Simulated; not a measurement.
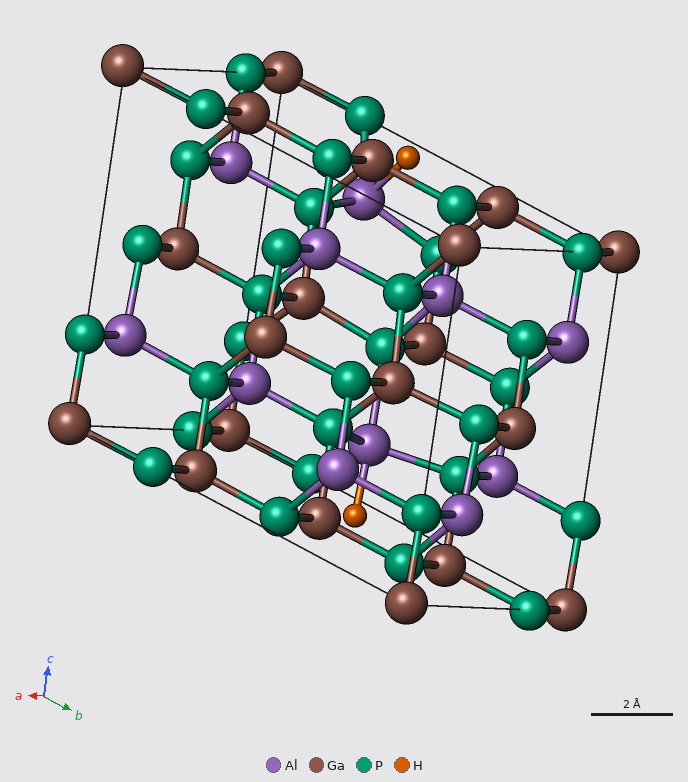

Fig. 1: The structure as given in the input (ball-and-stick view of the cell of the calculation, seen at an oblique angle). An atom can appear more than once, as a periodic image.

**Run report: Al₈Ga₈P₁₆H (charge −1), single-point calculation**

The run: single-point calculation of Al₈Ga₈P₁₆H (defect cell, 33 atoms in the cell, total charge −1). Method and program: DFT, revPBE, plane waves, PAW, no spin polarisation.

The structure derives from a Materials Project entry.

**Input**
```yaml
crystal:
  lattice:
    - [0.0, -7.7921502857, 5.5019999343]
    - [0.0, 7.7921502857, 5.5019999343]
    - [-7.7921502857, 0.0, -5.5019999343]
  atoms:
    - { symbol: Al, position: [0.5006864109, 0.2524323359, 0.2527342738] }
    - { symbol: Al, position: [0.243049271, 0.4933394224, 0.2065932527] }
    - { symbol: Al, position: [0.7491924843, -0.0005282113, 0.2556999273] }
    - { symbol: Al, position: [1.0021067277, 0.7509365497, 0.2527122532] }
    - { symbol: Al, position: [0.7495655692, 0.4984028383, 0.7476574916] }
    - { symbol: Al, position: [1.0367142788, 0.2869969476, 0.7938079138] }
    - { symbol: Al, position: [0.4936911768, 0.7439714823, 0.7446662494] }
    - { symbol: Al, position: [0.2481288352, -0.0001353551, 0.7476265517] }
    - { symbol: Ga, position: [0.5081705943, 0.0029174169, 0.5034923474] }
    - { symbol: Ga, position: [0.2492979553, 0.255096182, 0.496806396] }
    - { symbol: Ga, position: [0.7526553711, 0.7584668487, 0.5035291814] }
    - { symbol: Ga, position: [0.0048260928, 0.499585236, 0.4968323408] }
    - { symbol: Ga, position: [0.7404563007, 0.2446152862, 1.0001653054] }
    - { symbol: Ga, position: [-0.0056633213, -0.0092584221, 1.0001646543] }
    - { symbol: Ga, position: [0.5021384709, 0.5000093587, 1.0001712995] }
    - { symbol: Ga, position: [0.249715124, 0.7524734784, 1.0001779056] }
    - { symbol: P, position: [0.2501537144, 0.004812994, 0.0001835974] }
    - { symbol: P, position: [-0.0180897261, 0.2321884684, 0.0001655509] }
    - { symbol: P, position: [0.5008945205, 0.7512004793, 0.0001712586] }
    - { symbol: P, position: [0.7544708033, 0.5004219045, 0.0001866328] }
    - { symbol: P, position: [0.4994264302, 0.2497039506, 0.5001739891] }
    - { symbol: P, position: [0.7683615617, 0.0186440963, 0.5177909091] }
    - { symbol: P, position: [0.2507456763, 0.5010310677, 0.4825876824] }
    - { symbol: P, position: [-0.0005768671, 0.7497082309, 0.5001791544] }
    - { symbol: P, position: [0.7475341049, 0.2480048501, 0.2526101581] }
    - { symbol: P, position: [0.5080135624, 0.5031524941, 0.2533871289] }
    - { symbol: P, position: [0.9977164284, 0.9978039293, 0.2525963269] }
    - { symbol: P, position: [0.2528404845, 0.7582932749, 0.253373197] }
    - { symbol: P, position: [0.9996416511, 0.5051126894, 0.746974698] }
    - { symbol: P, position: [0.2548205416, 0.2499304891, 0.7469534762] }
    - { symbol: P, position: [0.7452918284, 0.7453723375, 0.7477436933] }
    - { symbol: P, position: [0.4950920165, 0.9955671562, 0.7477223148] }
    - { symbol: H, position: [0.2242331892, 0.4745018645, 0.0001750972] }
  host:
    lattice:
      - [3.8960751429, 0.0, 0.0]
      - [0.0, 3.8960751429, 0.0]
      - [0.0, 0.0, 5.5019999343]
    atoms:
      - { symbol: Al, position: [0.5, 0.5, 0.5] }
      - { symbol: Ga, position: [0.0, 0.0, 0.0] }
      - { symbol: P, position: [0.0, 0.5, 0.2511565554] }
      - { symbol: P, position: [0.5, 0.0, 0.7488434446] }
total_charge: -1
basis:
  xc_grid: 2
kpoints:
  mp_grid: { grid: [2, 2, 2], shift: [0.5, 0.5, 0.5] }
hamiltonian:
  xc: revpbe
scf:
  occupations: { method: gaussian, width: 0.01 }
output:
  forces: true
  eigenvalues: true
```

Launched with:
```bash
dft run input.yaml --threads 4 --pin off --max-ram 10240MiB --backend cpu --events-out ev --progress --plain --runs-dir out
```

**What the program printed**
```
Engine: dft, aarch64-unknown-linux-gnu
Pseudopotentials: kind: paw
Pseudopotential: Al, paw, valence charge 3, recommended cutoff 420 eV (normal), Al.paw
Pseudopotential: Ga, paw, valence charge 13, recommended cutoff 420 eV (normal), Ga.paw
Pseudopotential: P, paw, valence charge 5, recommended cutoff 420 eV (normal), P.paw
Pseudopotential: H, paw, valence charge 1, recommended cutoff 420 eV (normal), H.paw
Functional definition: revPBE
  parameter kappa = 1.245
  parameter beta = 0.06672455060314922
  exchange = pbe_x(kappa = kappa, mu = beta*pi^2/3)
  correlation = pbe_c(beta = beta)
Crystal: 33 atoms, lattice volume = 668.137 Å³
Basis set: ecut = 420 eV, 13067 PW (Γ), exchange–correlation on 128×128×128 points (8 copies of the dense FFT grid, shifted against one another)
Bands: 138, of which v1, the nominal top of the filled ones, is band 105 counted from 1 (104 counted from 0)
Symmetry: 1 space group operations
Space group: P1 (ITA 1), of the structure as read, at distance tolerance 8.7e-5 Å
k-points: 4 of 8 (time reversal used)
Non-local potential: Al, projectors of the file, l = 0: 2, l = 1: 2, l = 2: 1
Non-local potential: Ga, projectors of the file, l = 0: 2, l = 1: 2, l = 2: 3, l = 3: 1
Non-local potential: P, projectors of the file, l = 0: 2, l = 1: 2, l = 2: 2
Non-local potential: H, projectors of the file, l = 0: 2, l = 1: 1
PAW form: soft (Blöchl's): semilocal exchange-correlation on the pseudo side does not see the compensation charge
PAW frozen core: Al, regenerated for the run's functional, and the local potential with it (the file was generated under x = pbe(κ = 0.804, μ = 0.2195149727645171), c = pbe(β = 0.06672455060314922))
PAW frozen core: Ga, regenerated for the run's functional, and the local potential with it (the file was generated under x = pbe(κ = 0.804, μ = 0.2195149727645171), c = pbe(β = 0.06672455060314922))
PAW frozen core: P, regenerated for the run's functional, and the local potential with it (the file was generated under x = pbe(κ = 0.804, μ = 0.2195149727645171), c = pbe(β = 0.06672455060314922))
PAW one-centre angular grid: Al, 110 points (default); XC on 64 Gauss nodes
PAW one-centre angular grid: Ga, 590 points (default); XC on 64 Gauss nodes
PAW one-centre angular grid: P, 110 points (default); XC on 64 Gauss nodes
PAW one-centre angular grid: H, 110 points (default); XC on 64 Gauss nodes
Initial density: superposition of atomic densities (neutral atoms scaled as one to the charged cell's electrons: chi_scale 0, normalization atom), corrected by the library's trained network
Initial wavefunctions: pseudopotential atomic-orbital guess
Functional: x = revpbe(κ = 1.245, μ = 0.2195149727645171), c = pbe(β = 0.06672455060314922)
SCF iter   1: F=—  HF=-46766.586319 eV  |F-HF|=—  |Δ(HF+E_count)|=         —  Δρ=1.18e-2  dr2=1.17e0  ethr=1.77e-3  ⟨swp⟩=8.2  Hψ=2638  notcnv=0  defer=22
preconditioner: auto → Resta (q_TF=auto, 2.250 Å⁻¹)  ε∞=4.1  [insulator: Δε(μ)=2.233 eV  Ē_g=11.804 eV  σ=0.010 eV  W_gap=1.00  n_scr=134 (ndim 8)  ℏωp=20.8 eV  f_vac=0.000  D(μ)=0.00/eV (n_scr^D=0)  ε∞_Penn≈4.1]
SCF iter   2: F=—  HF=-46766.184466 eV  |F-HF|=—  |Δ(HF+E_count)|=   4.02e-1  Δρ=3.04e-3  dr2=1.08e-1  ethr=5.59e-4  ⟨swp⟩=3.0  Hψ=1111  notcnv=0  defer=103
SCF iter   3: F=—  HF=-46766.122526 eV  |F-HF|=—  |Δ(HF+E_count)|=   6.19e-2  Δρ=1.84e-3  dr2=2.74e-2  ethr=5.12e-5  ⟨swp⟩=3.0  Hψ=907  notcnv=0  defer=35
automatic band count: iteration 3 solves 121 bands in place of 138: the levels show a gap, and the empty bands left out lie too high to hold charge; the band table lists the bands solved (type scf.n_extra_bands for more)
SCF iter   4: F=—  HF=-46766.114484 eV  |F-HF|=—  |Δ(HF+E_count)|=   8.04e-3  Δρ=4.85e-4  dr2=1.56e-3  ethr=1.30e-5  ⟨swp⟩=3.0  Hψ=927  notcnv=0  defer=35
SCF iter   5: F=—  HF=-46766.116397 eV  |F-HF|=—  |Δ(HF+E_count)|=   1.91e-3  Δρ=1.43e-4  dr2=1.93e-4  ethr=7.45e-7  ⟨swp⟩=2.0  Hψ=898  notcnv=0  defer=35
SCF iter   6: F=—  HF=-46766.116461 eV  |F-HF|=—  |Δ(HF+E_count)|=   6.42e-5  Δρ=3.97e-5  dr2=2.35e-5  ethr=9.19e-8  ⟨swp⟩=2.0  Hψ=869  notcnv=0  defer=35
SCF iter   7: F=—  HF=-46766.116711 eV  |F-HF|=—  |Δ(HF+E_count)|=   2.50e-4  Δρ=1.81e-5  dr2=3.39e-6  ethr=1.12e-8  ⟨swp⟩=2.0  Hψ=840  notcnv=0  defer=35
SCF iter   8: F=—  HF=-46766.116717 eV  |F-HF|=—  |Δ(HF+E_count)|=   6.27e-6  Δρ=1.10e-5  dr2=7.90e-7  ethr=1.62e-9  ⟨swp⟩=2.0  Hψ=869  notcnv=0  defer=35
SCF iter   9: F=-46766.116717 eV  HF=-46766.116717 eV  |F-HF|=3.33e-8  |Δ(HF+E_count)|=   1.15e-7  Δρ=2.87e-6  dr2=5.63e-8  ethr=4.76e-11  ⟨swp⟩=13.5  Hψ=2563  notcnv=0
SCF 1 converged in 9 iterations: F = -46766.116717 eV  dr2 = 5.63e-8
  greatest PAW one-centre occupation: 0.995 electrons in one spin orbital (limit 2), on the Ga atom at site 14 (counted from 0), in its partial waves of l = 2
SCF converged after 9 iterations
Free energy (F): -46766.116717 eV
Harris-Foulkes:  -46766.116717 eV  (|F-HF|=3.33e-8)
Internal energy: -46766.116717 eV  (E = F + TS)
E sigma→0 (E₀):  -46766.116717 eV
Fermi energy:    6.734007 eV
--- Per-component energies (eV) ---
  E_band       = -518.963596
  E_kinetic    = 2255.142658
  E_local      = -20760.485006  (includes V_loc(G=0)·N_el)
  E_nonlocal   = 4020.495789
  E_hartree    = 9544.427785
  E_xc         = -1873.283179
  E_vxc        = -1686.921767  (∫ρ·V_xc dr)
  E_paw        = -28848.541825  (= ΣΔE_a)
  E_vpaw       = -3436.059661  (= ΣTr[D̂ρ^β])
  E_aug_tail   = -0.002015  (compensation charges beyond the density's cutoff)
  E_ewald      = -11102.666184
  E_core_change = -1.204739  (= ΣΔE_core)
  E_smearing   = -0.000000  (= −TS)
  E_closure    = 0.000000  (closes the sum)
  E_deformation_potential = -12.473838  (in the stress; not in F)
  Σ components = -46766.116717   (vs F -46766.116717, Δ=0.00e0)
--- Forces (eV/Å), atoms counted from 1 ---
  atom   1  Al    -0.00166027    -0.00215331     0.00026887
  atom   2  Al     0.00714022    -0.00017049    -0.00238022
  atom   3  Al     0.00045680     0.00015028     0.00601725
  atom   4  Al    -0.00241163     0.00243944     0.00092930
  atom   5  Al     0.00284589     0.00158289     0.00118201
  atom   6  Al    -0.00696123     0.00022479    -0.00377320
  atom   7  Al     0.00022234     0.00030430     0.00539485
  atom   8  Al     0.00180829    -0.00203932     0.00031192
  atom   9  Ga     0.00048085    -0.00176035    -0.00070243
  atom  10  Ga    -0.00167354     0.00219181    -0.00044382
  atom  11  Ga     0.00158023     0.00213567    -0.00068347
  atom  12  Ga    -0.00137212    -0.00168503    -0.00057236
  atom  13  Ga    -0.00018307    -0.00257593    -0.00345544
  atom  14  Ga    -0.00040444     0.00244864    -0.00335630
  atom  15  Ga    -0.00020923     0.00418988    -0.00863489
  atom  16  Ga     0.00019533    -0.00411543    -0.00878316
  atom  17  P      0.00007779     0.00870044     0.02519319
  atom  18  P      0.00002772     0.00080274     0.00984747
  atom  19  P     -0.00045039    -0.00038521     0.01388444
  atom  20  P      0.00003607    -0.01001869     0.02578606
  atom  21  P     -0.00003307     0.00008678     0.01494779
  atom  22  P     -0.00555404    -0.00013570     0.02111292
  atom  23  P      0.00577388    -0.00023260     0.02132264
  atom  24  P      0.00013754    -0.00015388     0.01486073
  atom  25  P     -0.00296164    -0.00073954    -0.01839202
  atom  26  P     -0.01156536    -0.00679139    -0.01457248
  atom  27  P     -0.00323505     0.00073996    -0.01870932
  atom  28  P     -0.01087866     0.00647180    -0.01450036
  atom  29  P      0.01111970     0.00656429    -0.01486789
  atom  30  P      0.01141913    -0.00644205    -0.01490652
  atom  31  P      0.00347171     0.00100813    -0.01839399
  atom  32  P      0.00301397    -0.00083757    -0.01824603
  atom  33  H     -0.00025359     0.00019484     0.00429907
  max |Σ_I F_I| component: 1.54e-5 eV/Å
--- Band table (eV) ---
  k-point 0: bands = ["-8.5393", "-8.5202", "-8.5166", "-8.5111", "-8.5065", "-8.5046", "-8.4937", "-8.4912", "-8.4910", "-8.4849", "-8.4765", "-8.4761", "-8.4684", "-8.4658", "-8.4627", "-8.4513", "-8.4368", "-8.4351", "-8.4336", "-8.4105", "-8.4099", "-8.4061", "-8.4055", "-8.4045", "-8.4024", "-8.3990", "-8.3984", "-8.3982", "-8.3965", "-8.3921", "-8.3891", "-8.3883", "-8.3877", "-8.3861", "-8.3821", "-8.3798", "-8.3377", "-8.3330", "-8.3295", "-8.3230", "-5.3563", "-5.3451", "-5.2937", "-5.2790", "-4.0332", "-4.0195", "-4.0042", "-3.9405", "-3.9166", "-3.9137", "-3.9126", "-3.8542", "-3.8293", "-3.8003", "-3.7842", "-3.6706", "-0.3425", "-0.0180", "0.0311", "0.0615", "0.1962", "0.3803", "0.4084", "0.4722", "0.6370", "0.7583", "0.7922", "1.0647", "1.8936", "2.3542", "2.3928", "2.4185", "2.8064", "2.8671", "2.8727", "2.9246", "2.9338", "2.9674", "2.9925", "3.0232", "3.0369", "3.0436", "3.1064", "3.1139", "4.0005", "4.0086", "4.0157", "4.0357", "4.0822", "4.0896", "4.1045", "4.1505", "4.1526", "4.1774", "4.2006", "4.2654", "5.2351", "5.2473", "5.2513", "5.2999", "5.3083", "5.3141", "5.3208", "5.4559", "5.5109", "8.1651", "8.2096", "8.2415", "8.2602", "8.2665", "8.2714", "8.2856", "8.4226", "8.6597", "8.6759", "8.6825", "8.7120", "8.7843", "8.8060", "8.8091", "9.9073"]
  k-point 1: bands = ["-8.5410", "-8.5170", "-8.5159", "-8.5138", "-8.5065", "-8.5004", "-8.4970", "-8.4909", "-8.4890", "-8.4856", "-8.4779", "-8.4744", "-8.4735", "-8.4677", "-8.4560", "-8.4502", "-8.4381", "-8.4378", "-8.4349", "-8.4114", "-8.4097", "-8.4065", "-8.4061", "-8.4053", "-8.4028", "-8.3982", "-8.3974", "-8.3951", "-8.3946", "-8.3912", "-8.3906", "-8.3896", "-8.3890", "-8.3840", "-8.3821", "-8.3803", "-8.3377", "-8.3331", "-8.3295", "-8.3231", "-5.7711", "-4.9290", "-4.9164", "-4.8998", "-4.7689", "-4.4135", "-4.3838", "-4.1478", "-4.1288", "-4.0094", "-3.7250", "-3.7053", "-3.6745", "-3.5676", "-3.4303", "-3.3645", "-0.4792", "-0.3289", "0.0442", "0.2253", "0.2956", "0.3296", "0.3675", "0.5275", "0.5475", "0.7879", "0.8143", "1.6470", "1.9857", "2.0173", "2.1547", "2.3091", "2.3565", "2.3666", "2.3791", "2.9268", "2.9647", "3.1167", "3.1279", "3.5573", "3.6587", "3.6826", "3.7318", "3.7505", "3.7536", "3.7752", "3.7781", "3.8128", "3.8216", "3.9319", "3.9353", "3.9965", "4.0102", "4.5266", "4.7432", "4.7449", "4.7876", "4.8040", "4.8364", "4.9027", "4.9339", "4.9882", "5.2949", "5.4178", "5.6846", "7.7694", "8.5111", "8.5172", "8.5620", "8.6263", "8.7004", "8.8537", "9.1017", "9.1076", "9.1359", "9.1405", "9.2319", "9.3321", "9.4204", "9.5127", "9.7119"]
  k-point 2: bands = ["-8.5400", "-8.5195", "-8.5146", "-8.5128", "-8.5085", "-8.4987", "-8.4980", "-8.4915", "-8.4894", "-8.4854", "-8.4780", "-8.4760", "-8.4721", "-8.4655", "-8.4552", "-8.4533", "-8.4370", "-8.4368", "-8.4344", "-8.4101", "-8.4095", "-8.4087", "-8.4059", "-8.4041", "-8.4003", "-8.3999", "-8.3991", "-8.3960", "-8.3948", "-8.3921", "-8.3909", "-8.3871", "-8.3864", "-8.3861", "-8.3835", "-8.3803", "-8.3377", "-8.3331", "-8.3295", "-8.3231", "-5.7652", "-5.0406", "-4.9198", "-4.8349", "-4.6934", "-4.4312", "-4.3679", "-4.1645", "-4.0740", "-4.0706", "-3.7566", "-3.6954", "-3.6490", "-3.5993", "-3.4224", "-3.3582", "-0.3692", "-0.1668", "-0.0323", "0.0474", "0.1032", "0.2787", "0.3488", "0.4492", "0.6493", "0.8619", "1.1123", "1.5824", "1.7554", "2.1075", "2.1637", "2.3144", "2.3594", "2.3754", "2.4367", "2.9639", "3.0003", "3.0219", "3.1311", "3.4826", "3.6439", "3.7126", "3.7169", "3.7555", "3.7781", "3.8115", "3.8154", "3.8170", "3.8468", "3.8568", "3.9323", "3.9650", "4.0880", "4.4907", "4.7259", "4.7553", "4.7901", "4.8224", "4.8316", "4.8824", "4.9788", "4.9826", "5.3117", "5.3561", "5.6986", "7.7730", "8.3572", "8.4987", "8.5214", "8.6252", "8.7883", "8.8721", "9.1215", "9.1695", "9.2804", "9.3228", "9.3514", "9.3942", "9.4375", "9.4845", "9.5521"]
  k-point 3: bands = ["-8.5400", "-8.5195", "-8.5146", "-8.5128", "-8.5085", "-8.4987", "-8.4980", "-8.4915", "-8.4894", "-8.4854", "-8.4780", "-8.4760", "-8.4721", "-8.4655", "-8.4553", "-8.4533", "-8.4370", "-8.4368", "-8.4344", "-8.4101", "-8.4095", "-8.4087", "-8.4059", "-8.4041", "-8.4003", "-8.3999", "-8.3991", "-8.3960", "-8.3948", "-8.3921", "-8.3909", "-8.3871", "-8.3864", "-8.3861", "-8.3835", "-8.3803", "-8.3377", "-8.3331", "-8.3295", "-8.3231", "-5.7652", "-5.0406", "-4.9199", "-4.8349", "-4.6934", "-4.4312", "-4.3678", "-4.1645", "-4.0740", "-4.0706", "-3.7566", "-3.6955", "-3.6489", "-3.5993", "-3.4223", "-3.3582", "-0.3692", "-0.1668", "-0.0323", "0.0474", "0.1032", "0.2787", "0.3488", "0.4492", "0.6493", "0.8619", "1.1123", "1.5824", "1.7554", "2.1075", "2.1637", "2.3144", "2.3595", "2.3754", "2.4367", "2.9639", "3.0003", "3.0219", "3.1311", "3.4826", "3.6438", "3.7126", "3.7169", "3.7555", "3.7781", "3.8114", "3.8155", "3.8170", "3.8468", "3.8568", "3.9323", "3.9650", "4.0880", "4.4908", "4.7259", "4.7553", "4.7901", "4.8224", "4.8316", "4.8824", "4.9788", "4.9826", "5.3117", "5.3561", "5.6986", "7.7730", "8.3572", "8.4987", "8.5214", "8.6252", "8.7883", "8.8721", "9.1215", "9.1695", "9.2804", "9.3228", "9.3514", "9.3942", "9.4375", "9.4845", "9.5521"]
```

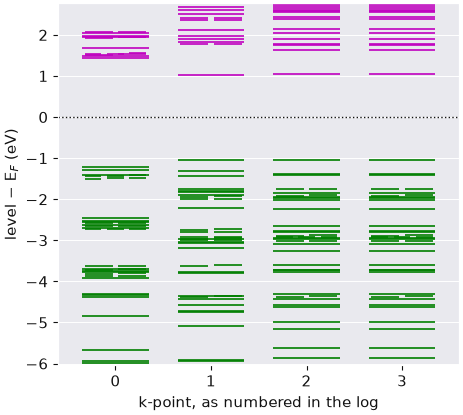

Fig. 2: Kohn–Sham levels near the Fermi level (dotted) at the few k-points that the log prints; levels within 0.02 eV of each other stand side by side. Among these points the highest filled and lowest empty levels are 2.07 eV apart, which is the gap on the mesh.

**Summary**

```tsv
quantity	value
outcome	converged
electrons treated	210
free energy	−46766.1167 eV
Fermi energy	6.734 eV
gap on the k-point mesh	2.07 eV
largest force (length of the vector)	0.028 eV/Å
hardware	4 threads of Arm Neoverse V2, 24 GiB of memory available, shared host
wall time	15 s (CPU time 58 s)
peak memory	1.8 GiB
```

**Remarks**

Settings chosen away from the usual ones: hamiltonian.xc set to revpbe (from pbe); basis.ecutwfc removed. The cell is charged and computed with a neutralising background, so its energy and pressure depend on the cell and aren't those of a real crystal.
